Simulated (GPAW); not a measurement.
# GeSe (Pnma): G0W0 with GPAW, start to end, part 2 of 2

Wanted: ground state, empty states, screening and self-energy for GeSe (Pnma).

GPAW 26.7.0; PBE and many-body steps on it, plane waves. Known limits of the many-body steps: not at the basis limit; no spin-orbit coupling; coarse k mesh.

So far. Step 3 (Bands along the symmetry lines): The gap is 0.636 eV, +0.011 eV from the run before at this level. Step 4 (Empty states on the mesh, 2×4×4 mesh, 154 bands): On this mesh the gap is 0.720 eV. The earlier step found 0.625 eV, so this mesh misses an edge.

The database entry behind the starting cell differs from later determinations by our own check (about 0.3 % short), so it need not match the best structure at ambient conditions.

## 5. Screening and self-energy, 2×4×4 mesh, 144 bands, screening to 50 eV

Now the one-shot GW correction: screening in the RPA, then the self-energy of the levels asked for.

This step: G0W0 on PBE, plane waves, PAW.

File run.py:

```python
import json
import numpy as np
from gpaw.mpi import world
from gpaw.response.g0w0 import G0W0

gw = G0W0('full.gpw',
    filename='gw',
    kpts=[0],
    bands=(18, 22),
    ecut=50,
    nbands=144,
    integrate_gamma='WS',
    ppa=True)
gw.calculate()
res = {mode: {k: v for k, v in r.items() if k != 'sigma_eskwn'}
       for mode, r in gw.all_results.items()}

if world.rank == 0:
    with open('result.json', 'w') as f:
        json.dump(res, f, default=lambda x: x.tolist())
```

On the command line:

```sh
$ mpirun -n 4 gpaw python run.py
```

Numbers of over 12 decimals in the logs are rounded to 6 here.

What it wrote:

```text
Using integrator: PointIntegrator
FrequencyGridDescriptor(from 0.000+0.000j to 0.000+27.211j eV, 2 points)
Nonperiodic BCs:  [False False False]
Using integrator: PointIntegrator
FrequencyGridDescriptor(from 0.000+0.000j to 0.000+27.211j eV, 2 points)
Nonperiodic BCs:  [False False False]
  ___  _ _ _
 |   || | | |
 | | || | | |
 |__ ||_____|
 |___|

BZ k-points: Symmetries present (total): 2

  [... matrices ...]
32 k-points: 2 x 4 x 4 Monkhorst-Pack grid + [1/4,1/8,1/8]
20 k-points in the irreducible part of the Brillouin zone
       k-points in crystal coordinates                weights
   0:     0.00000000    0.00000000    0.00000000          1/32
   1:     0.00000000    0.00000000    0.25000000          2/32
   2:     0.00000000    0.00000000    0.50000000          1/32
   3:     0.00000000    0.25000000   -0.25000000          2/32
   4:     0.00000000    0.25000000    0.00000000          2/32
   5:     0.00000000    0.25000000    0.25000000          2/32
   6:     0.00000000    0.25000000    0.50000000          2/32
   7:     0.00000000    0.50000000    0.00000000          1/32
   8:     0.00000000    0.50000000    0.25000000          2/32
   9:     0.00000000    0.50000000    0.50000000          1/32
          ...
  19:     0.50000000    0.50000000    0.50000000          1/32

Distributing spins, k-points and bands (1 x 1 x 4) over 4 processes
Number of blocks: 1

Quasi particle states:
k-points (IBZ indices): [0]
Band range: (18, 22)
  [... matrices ...]
Computational parameters:
Plane wave cut-off: 50 eV
Number of bands: 144
Coulomb cutoff: None
Broadening: 0.1 eV

fxc modes: GW
Kernel: RPA
Using Godby-Needs plasmon-pole approximation:
  Fitting energy: i*E0, E0 = 1.000 Hartree
Summing all q:

Calculating screened Coulomb potential
No Coulomb truncation
FrequencyGridDescriptor(from 0.000+0.000j to 0.000+27.211j eV, 2 points)
Removing empty qpoint cache files...

Calculating chi0 body with:
    Ground state adapter containing:
    Number of spins: 1
    Number of kpoints: 32
    Number of irreducible kpoints: 20
    Number of completely occupied states: 20
    Number of partially occupied states: 20
    Occupied states memory: 7.91015625 M / cpu

    Linear response parametrization:
    q_c: [0.0, 0.0, 0.0]
    Number of frequency points: 2
    Planewave cutoff: 50.0
    Number of bands: 144
    Number of planewaves: 141
    Broadening (eta): 1e-06
    comm.size: 4
    kncomm.size: 4
    blockcomm.size: 1

    Memory estimate of potentially large arrays:
        chi0_wGG: 0.606720 M / cpu
Integrating chi0 body.

Symmetries of q_c:
    Direct symmetries (Uq -> q): 2
    Indirect symmetries (TUq -> q): 0
In total 2 allowed symmetries.

  [... matrices ...]
20 groups of equivalent kpoints. 37.5% reduction.

Integral kind: response function
Integrating chi0 head and wings.

Symmetries of q_c:
    Direct symmetries (Uq -> q): 2
    Indirect symmetries (TUq -> q): 0
In total 2 allowed symmetries.

  [... matrices ...]
20 groups of equivalent kpoints. 37.5% reduction.

Integral kind: response function wings

Calculating chi0 body with:
    Ground state adapter containing:
    Number of spins: 1
    Number of kpoints: 32
    Number of irreducible kpoints: 20
    Number of completely occupied states: 20
    Number of partially occupied states: 20
    Occupied states memory: 7.91015625 M / cpu

    Linear response parametrization:
[... the further q-points ...]

Results:
f:      Occupation numbers
eps:     KS-eigenvalues [eV]
vxc:     KS vxc [eV]
exx:     Exact exchange [eV]
sigma:   Self-energies [eV]
dsigma:  Self-energy derivatives
Z:       Renormalization factors
qp:      QP-energies [eV]

k-point 0 (0): (0.000, 0.000, 0.000)                GW
band       f     eps     vxc     exx   sigma  dsigma       Z      qp
                                                                   GW
  18   1.000   5.306 -14.302 -16.187   1.933  -0.283   0.779   5.344
  19   1.000   6.042 -15.063 -16.396   1.564  -0.276   0.784   6.223
  20   0.000   6.763 -12.058  -8.660  -2.911  -0.259   0.794   7.149
  21   0.000   8.770 -11.814  -7.857  -3.515  -0.262   0.792   9.120
```

The job ended after 2.8 min (4 MPI ranks of Arm Neoverse V1, shared host; peak memory 1.6 GiB).

Numbers from this step:

* G0W0 gap on the points computed: 0.9264 eV
* least direct G0W0 gap on the computed points: 0.9264 eV
* Z at the valence top: 0.7836
* Z at the conduction bottom: 0.7943
* starting gap on the mesh: 0.7203 eV
* k of the valence top: 0, 0, 0
* k of the conduction bottom: 0, 0, 0

The gap on the mesh goes from 0.72 eV to 0.93 eV, a correction of +0.21 eV. The start differs from the 0.63 eV found before because the two sample other k points.

Limits: finite bands, cutoff and mesh; no spin-orbit coupling; coarse k mesh. v1 is the top filled band, c1 the lowest empty one. Levels before and after the correction, in eV, zero at the valence-band top of each column:

```
           conduction bottom  valence top
Kohn-Sham               0.72         0.00
     G0W0               0.93         0.00
```

```
           level  energy (eV)
Kohn-Sham   Γ v2       -0.736
Kohn-Sham   Γ v1        0.000
Kohn-Sham   Γ c1        0.720
Kohn-Sham   Γ c2        2.727
     G0W0   Γ v2       -0.879
     G0W0   Γ v1        0.000
     G0W0   Γ c1        0.926
     G0W0   Γ c2        2.898
```

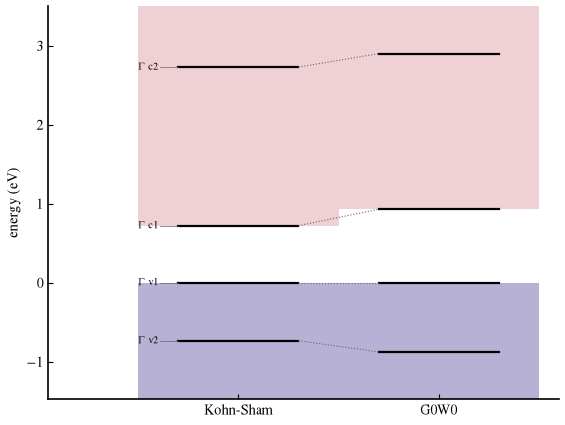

Levels before and after the correction. Shaded: valence and conduction bands.

## 6. Where the time went

Times are wall times on 4 MPI ranks of Arm Neoverse V1, shared host, good to a factor of about two.

```
                          step     time  share  memory (GiB)
                  ground state     29 s    8 %          0.84
bands along the symmetry lines     50 s   14 %           1.1
      empty states on the mesh  1.9 min   32 %           1.1
     screening and self-energy  2.8 min   46 %           1.6
```

## 7. Results

```
PBE gap                              : 0.63 eV, indirect
G0W0 gap on the mesh                 : 0.93 eV
G0W0 gap over the zone (rigid shift) : 0.83 eV
GW settings                          : 2×4×4 mesh, 144 bands, screening to 50 eV, Godby-Needs plasmon pole
known limits                         : not at the basis limit; no spin-orbit coupling; coarse k mesh
```

G0W0 moves the gap on the mesh from 0.72 eV to 0.93 eV (+0.21 eV), with Z of 0.78 and 0.79 at the edges. The mesh misses the band edges by 0.09 eV in all; a rigid shift gives 0.83 eV for the zone. Only 1 of the mesh's irreducible points was corrected, so a valley elsewhere could overtake. Bands and cutoff are finite, so the gap is not at the basis limit. The miss can reach some tenths of an eV and take either sign; the mesh is an error of its own. These stock PAW sets were not made for GW; the filled d or f shell of Ge and Se lies in the frozen core, which bears on start and correction. In the G0W0 run levels were corrected at 1 k point alone, so a gap called «on the mesh» is the least over those, and an edge elsewhere would be missed. A denser mesh or path gives a starting gap of 0.63 eV: the GW mesh misses a band edge, so its gaps are not the fundamental one. The 2×4×4 mesh is coarse for this cell, which bears on the long-range parts of exchange and screening. The many-body steps are scalar-relativistic: spin-orbit coupling is not in them.

[Paths, hosts, dates, memory and timing lines, banners, echoed tables and standing remarks are left out of the program output.]

[Logs are printed without paths, hosts, clocks, repeated set-up lines and the standing remarks that a program may print on its own settings, such as how far it seeks lower states.]

[Runs of the session that timed out or met a known fault of the program may be left out.]

[Hosts, paths, dates, database ids (printed as entryN), source tags and the programs' standing remarks are cut or masked in the printed files.]
